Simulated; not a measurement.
# CH₄BNO₂: a spread of methods and bases

How do the results and run time of CH₄BNO₂ respond when the settings are drawn wide?

Computed with an electronic-structure code, Gaussian basis. Level: the settings change from run to run.

### 1 The relaxed structure

The structure was relaxed beforehand with PBE0-D4 in a triple-zeta def2 set.

SMILES `NB1OCO1`, 9 atoms, charge 0, spin multiplicity 1.

Atoms are counted from 1 here; the program's logs count them from 0.

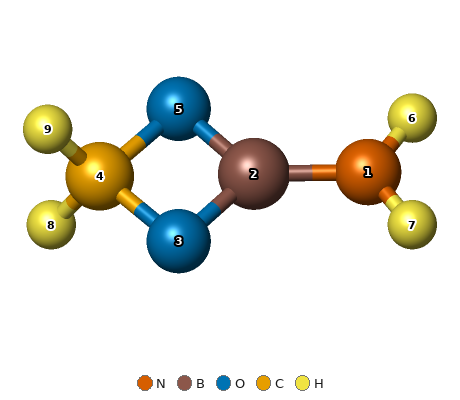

The structure; nitrogen orange, boron brown, oxygen blue, carbon amber, hydrogen yellow; atoms are numbered from 1 in the order of the file.

### 2 revPBE0/STO-3G

This run has the search for lower states set to off.

The input, in.yaml:

```yaml
crystal:
  periodic: [false, false, false]
  atoms:
    - {symbol: N, position_ang: [-0.035375, 1.185481, -1.316283]}
    - {symbol: B, position_ang: [0.000074, 0.251834, -0.285576]}
    - {symbol: O, position_ang: [0.437482, -1.072233, -0.262112]}
    - {symbol: C, position_ang: [0.047966, -1.009051, 1.106366]}
    - {symbol: O, position_ang: [-0.390618, 0.344800, 1.049992]}
    - {symbol: H, position_ang: [-0.382739, 2.117606, -1.186425]}
    - {symbol: H, position_ang: [0.284520, 0.975752, -2.243680]}
    - {symbol: H, position_ang: [-0.768842, -1.699242, 1.336249]}
    - {symbol: H, position_ang: [0.896032, -1.141246, 1.784371]}
basis:
  gaussian: {orbitals: STO-3G}
hamiltonian: {xc: {name: revPBE0}}
scf: {lower_state_search: off}
output: {forces: true}
```

On the command line:

```console
$ dft run in.yaml --threads 2 --pin off --events-out ev --progress --plain --max-ram 4352MiB
```

Log:

```text
Functional definition: revPBE0
  name "revPBE0"
  cite "Zhang & Yang, Phys. Rev. Lett. 80, 890 (1998) doi:10.1103/PhysRevLett.80.890"
  cite "Adamo & Barone, J. Chem. Phys. 110, 6158 (1999) doi:10.1063/1.478522"
  cite "Perdew, Burke & Ernzerhof, Phys. Rev. Lett. 77, 3865 (1996) doi:10.1103/PhysRevLett.77.3865"
  parameter a = 0.25
  parameter kappa = 1.245
  parameter beta = 0.06672455060314922
  exchange = (1 - a)*pbe_x(kappa = kappa, mu = beta*pi^2/3) + a*exact_x
  correlation = pbe_c(beta = beta)
these checks for a lower state are left out or cut short: stability, starts, cluster_reference, orbital_swaps, neighbouring_geometries, increment
412 factors; integrals over basis functions are off by at most 3.3e-5 eV
mean field evaluation 1: about -7262.8298 eV, gradient 2.8e1 eV
mean field evaluation 2: about -7262.8410 eV, gradient 2.9e1 eV
mean field evaluation 4: about -7265.1087 eV, gradient 8.8e-1 eV
mean field evaluation 8: about -7265.1013 eV, gradient 1.3e-2 eV
mean field -7265.10127550 eV, -266.9875474119 hartree, gradient 7.8e-6 eV, S^2 0.000000; 0 other end points of the search recorded, 0 dependent functions left out
the calculation of the forces begins
reference -7265.10129573 eV, -266.9875481555 hartree; 19, 19 occupied and 10, 10 virtual orbitals, 412 factors
Total energy: -7265.10129573 eV, -266.9875481555 hartree
Atom 0 at    -0.035375     1.185481    -1.316283 Å, force     0.035060    -0.920965     1.016711 eV/Å
Atom 1 at     0.000074     0.251834    -0.285576 Å, force    -0.042024     1.102708    -1.217542 eV/Å
Atom 2 at     0.437482    -1.072233    -0.262112 Å, force     1.087686    -1.342160    -2.369259 eV/Å
Atom 3 at     0.047966    -1.009051     1.106366 Å, force     0.053396    -1.409906     1.556370 eV/Å
Atom 4 at    -0.390618     0.344800     1.049992 Å, force    -1.129673     2.452189     1.144085 eV/Å
Atom 5 at    -0.382739     2.117606    -1.186425 Å, force    -0.515221     1.470497     0.083136 eV/Å
Atom 6 at     0.284520     0.975752    -2.243680 Å, force     0.467326    -0.210878    -1.473660 eV/Å
Atom 7 at    -0.768842    -1.699242     1.336249 Å, force    -0.567212    -0.768129     0.471559 eV/Å
Atom 8 at     0.896032    -1.141246     1.784371 Å, force     0.610663    -0.373356     0.788600 eV/Å
Dipole moment:    -0.005523     0.145515    -0.160641 e Å
Checks for a lower state left out: stability, starts, cluster_reference, orbital_swaps, neighbouring_geometries, increment
```

Run time: 0.45 s. Hardware: 2 threads of Arm Neoverse V2, shared host; peak memory 0.38 GiB.

Largest force 2.932 eV/Å, dipole 1.04 D.

### 3 r2SCAN0/cc-pVDZ

Set apart from the defaults: D3(BJ) with three-body dispersion.

Changes to in.yaml since step 2:

```diff
@@ -13,5 +13,4 @@
 basis:
-  gaussian: {orbitals: STO-3G}
-hamiltonian: {xc: {name: revPBE0}}
-scf: {lower_state_search: off}
+  gaussian: {orbitals: cc-pVDZ}
+hamiltonian: {xc: {name: r2SCAN0}, dispersion: d3bjatm}
 output: {forces: true}
```

Same command.

Log:

```text
Functional definition: r2SCAN0
  name "r2SCAN0"
  cite "Bursch, Neugebauer, Ehlert & Grimme, J. Chem. Phys. 156, 134105 (2022) doi:10.1063/5.0086040"
  cite "Furness, Kaplan, Ning, Perdew & Sun, J. Phys. Chem. Lett. 11, 8208 (2020) doi:10.1021/acs.jpclett.0c02405"
  cite "Furness, Kaplan, Ning, Perdew & Sun, J. Phys. Chem. Lett. 11, 9248 (2020) doi:10.1021/acs.jpclett.0c03077"
  parent r2scan
  parameter a = 0.25
  parameter k0 = 0.174
  parameter k1 = 0.065
  parameter a1 = 4.9479
  exchange = (1 - a)*r2scan_x(k0 = k0, k1 = k1, a1 = a1) + a*exact_x
  correlation = r2scan_c
826 factors; integrals over basis functions are off by at most 1.0e-3 eV
mean field evaluation 1: about -7354.5591 eV, gradient 5.7e1 eV
mean field evaluation 2: about -7353.3290 eV, gradient 6.2e1 eV
mean field evaluation 4: about -7360.4912 eV, gradient 1.5e0 eV
mean field evaluation 8: about -7360.7746 eV, gradient 2.5e-1 eV
mean field evaluation 16: about -7360.7748 eV, gradient 5.9e-5 eV
mean field -7360.77477145 eV, -270.5034835384 hartree, gradient 5.9e-5 eV, S^2 0.000000; 0 other end points of the search recorded, 0 dependent functions left out
the calculation of the forces begins
reference -7360.77477862 eV, -270.5034838018 hartree; 19, 19 occupied and 71, 71 virtual orbitals, 826 factors
Total energy: -7360.81585857 eV, -270.5049934623 hartree
Atom 0 at    -0.035375     1.185481    -1.316283 Å, force     0.004207    -0.109638     0.121025 eV/Å
Atom 1 at     0.000074     0.251834    -0.285576 Å, force    -0.003872     0.096078    -0.106307 eV/Å
Atom 2 at     0.437482    -1.072233    -0.262112 Å, force    -0.007832    -0.018393     0.052728 eV/Å
Atom 3 at     0.047966    -1.009051     1.106366 Å, force    -0.006792     0.173747    -0.191917 eV/Å
Atom 4 at    -0.390618     0.344800     1.049992 Å, force     0.010760    -0.050160     0.023244 eV/Å
Atom 5 at    -0.382739     2.117606    -1.186425 Å, force    -0.028152     0.062387     0.026913 eV/Å
Atom 6 at     0.284520     0.975752    -2.243680 Å, force     0.026990    -0.031955    -0.060436 eV/Å
Atom 7 at    -0.768842    -1.699242     1.336249 Å, force    -0.101782    -0.095930     0.039346 eV/Å
Atom 8 at     0.896032    -1.141246     1.784371 Å, force     0.106474    -0.026135     0.095405 eV/Å
Dipole moment:    -0.005833     0.153757    -0.169739 e Å
```

Run time: 2.5 s. Hardware: 2 threads of Arm Neoverse V2, shared host; peak memory 0.38 GiB.

Largest force 0.259 eV/Å, dipole 1.10 D.

### 4 rPW86-PBE/def2-TZVPP

This run has unrestricted orbitals, D3(BJ) with three-body dispersion.

Changes to in.yaml since step 3:

```diff
@@ -13,4 +13,5 @@
 basis:
-  gaussian: {orbitals: cc-pVDZ}
-hamiltonian: {xc: {name: r2SCAN0}, dispersion: d3bjatm}
+  gaussian: {orbitals: def2-TZVPP}
+magnetization: {spin_polarized: true, initial_magnetization: 0}
+hamiltonian: {xc: {name: rPW86-PBE}, dispersion: d3bjatm}
 output: {forces: true}
```

Same command.

Log:

```text
Functional definition: rPW86-PBE
  name "rPW86-PBE"
  cite "Murray, Lee & Langreth, J. Chem. Theory Comput. 5, 2754 (2009) doi:10.1021/ct900365q"
  cite "Perdew, Burke & Ernzerhof, Phys. Rev. Lett. 77, 3865 (1996) doi:10.1103/PhysRevLett.77.3865"
  parent pbe
  exchange = rpw86_x
  correlation = pbe_c
1042 factors; their error is unknown
mean field evaluation 1: about -7367.9037 eV, gradient 6.6e1 eV
mean field evaluation 2: about -7338.1499 eV, gradient 1.0e2 eV
mean field evaluation 4: about -7382.5781 eV, gradient 8.9e0 eV
mean field evaluation 8: about -7382.8554 eV, gradient 3.6e-1 eV
mean field evaluation 16: about -7382.8557 eV, gradient 2.3e-5 eV
mean field -7382.85573742 eV, -271.3149440707 hartree, gradient 2.3e-5 eV, S^2 0.000000; 0 other end points of the search recorded, 0 dependent functions left out
the calculation of the forces begins
reference -7382.85584041 eV, -271.3149478555 hartree; 19, 19 occupied and 192, 192 virtual orbitals, 1042 factors
Total energy: -7382.99149753 eV, -271.3199331628 hartree
Atom 0 at    -0.035375     1.185481    -1.316283 Å, force    -0.003853     0.102482    -0.113146 eV/Å
Atom 1 at     0.000074     0.251834    -0.285576 Å, force    -0.012501     0.324127    -0.358033 eV/Å
Atom 2 at     0.437482    -1.072233    -0.262112 Å, force     0.433567    -0.671466    -0.774079 eV/Å
Atom 3 at     0.047966    -1.009051     1.106366 Å, force     0.024707    -0.654672     0.722625 eV/Å
Atom 4 at    -0.390618     0.344800     1.049992 Å, force    -0.439010     0.821717     0.608473 eV/Å
Atom 5 at    -0.382739     2.117606    -1.186425 Å, force    -0.078430     0.233140     0.001102 eV/Å
Atom 6 at     0.284520     0.975752    -2.243680 Å, force     0.070385    -0.021504    -0.234673 eV/Å
Atom 7 at    -0.768842    -1.699242     1.336249 Å, force    -0.084872    -0.096217     0.050330 eV/Å
Atom 8 at     0.896032    -1.141246     1.784371 Å, force     0.090006    -0.037608     0.097402 eV/Å
Dipole moment:    -0.005554     0.146359    -0.161572 e Å
```

Wall time 9 s (2 threads of Arm Neoverse V2, shared host); peak memory 0.38 GiB.

Largest force 1.113 eV/Å, dipole 1.05 D, ⟨S²⟩ 0.000.

### 5 PBE/pcseg-2

This run has unrestricted orbitals, D3(BJ) dispersion.

Changes to in.yaml since step 4:

```diff
@@ -13,5 +13,4 @@
 basis:
-  gaussian: {orbitals: def2-TZVPP}
+  gaussian: {orbitals: pcseg-2}
 magnetization: {spin_polarized: true, initial_magnetization: 0}
-hamiltonian: {xc: {name: rPW86-PBE}, dispersion: d3bjatm}
-output: {forces: true}
+hamiltonian: {xc: {name: PBE}, dispersion: d3bj}
```

The command is unchanged.

Log:

```text
Functional definition: PBE
  name "PBE"
  cite "Perdew, Burke & Ernzerhof, Phys. Rev. Lett. 77, 3865 (1996) doi:10.1103/PhysRevLett.77.3865"
  parent pbe
  parameter kappa = 0.804
  parameter beta = 0.06672455060314922
  exchange = pbe_x(kappa = kappa, mu = beta*pi^2/3)
  correlation = pbe_c(beta = beta)
1006 factors; their error is unknown
mean field evaluation 1: about -7345.8410 eV, gradient 6.2e1 eV
mean field evaluation 2: about -7317.8931 eV, gradient 9.9e1 eV
mean field evaluation 4: about -7359.6108 eV, gradient 8.3e0 eV
mean field evaluation 8: about -7359.8171 eV, gradient 3.8e-1 eV
mean field evaluation 16: about -7359.8174 eV, gradient 5.3e-5 eV
mean field -7359.81742827 eV, -270.4683018254 hartree, gradient 1.5e-5 eV, S^2 0.000000; 0 other end points of the search recorded, 0 dependent functions left out
reference -7359.81747506 eV, -270.4683035451 hartree; 19, 19 occupied and 187, 187 virtual orbitals, 1006 factors
Total energy: -7359.95377397 eV, -270.4733124376 hartree
```

Run time: 3.1 s. Hardware: 2 threads of Arm Neoverse V2, shared host; peak memory 0.38 GiB.

⟨S²⟩ 0.000.

### 6 B3LYP5/x2c-TZVPPall

This run has multiplicity 3, restricted open-shell orbitals.

Changes to in.yaml since step 5:

```diff
@@ -13,4 +13,4 @@
 basis:
-  gaussian: {orbitals: pcseg-2}
-magnetization: {spin_polarized: true, initial_magnetization: 0}
-hamiltonian: {xc: {name: PBE}, dispersion: d3bj}
+  gaussian: {orbitals: x2c-TZVPPall}
+magnetization: {spin_polarized: false, initial_magnetization: 2}
+hamiltonian: {xc: {name: B3LYP5}}
```

The command is unchanged.

Log:

```text
Functional definition: B3LYP5
  name "B3LYP5"
  cite "Stephens, Devlin, Chabalowski & Frisch, J. Phys. Chem. 98, 11623 (1994) doi:10.1021/j100096a001"
  cite "Becke, Phys. Rev. A 38, 3098 (1988) doi:10.1103/PhysRevA.38.3098"
  cite "Lee, Yang & Parr, Phys. Rev. B 37, 785 (1988) doi:10.1103/PhysRevB.37.785"
  cite "Vosko, Wilk & Nusair, Can. J. Phys. 58, 1200 (1980) doi:10.1139/p80-159"
  parameter a0 = 0.2
  parameter ax = 0.72
  parameter ac = 0.81
  exchange = (1 - a0 - ax)*slater_x + ax*b88_x + a0*exact_x
  correlation = (1 - ac)*vwn5_c + ac*lyp_c
1043 factors; their error is unknown
mean field evaluation 1: about -7350.9670 eV, gradient 7.2e1 eV
mean field evaluation 2: about -7340.7888 eV, gradient 1.0e2 eV
mean field evaluation 4: about -7361.2765 eV, gradient 1.5e1 eV
mean field evaluation 8: about -7362.2020 eV, gradient 7.6e-1 eV
mean field evaluation 16: about -7362.2139 eV, gradient 1.6e-2 eV
mean field evaluation 32: about -7362.1972 eV, gradient 2.0e0 eV
mean field evaluation 64: about -7356.8735 eV, gradient 1.2e1 eV
mean field -7362.21388286 eV, -270.5563699072 hartree, gradient 3.9e-5 eV, S^2 2.000000; 7 other end points of the search recorded, 0 dependent functions left out
reference -7362.21412895 eV, -270.5563789508 hartree; 20, 18 occupied and 191, 193 virtual orbitals, 1043 factors
Total energy: -7362.21412895 eV, -270.5563789508 hartree
Relativity: scalar
```

Run time: 16 s. Hardware: 2 threads of Arm Neoverse V2, shared host; peak memory 0.66 GiB.

[end of part 1 of 2]
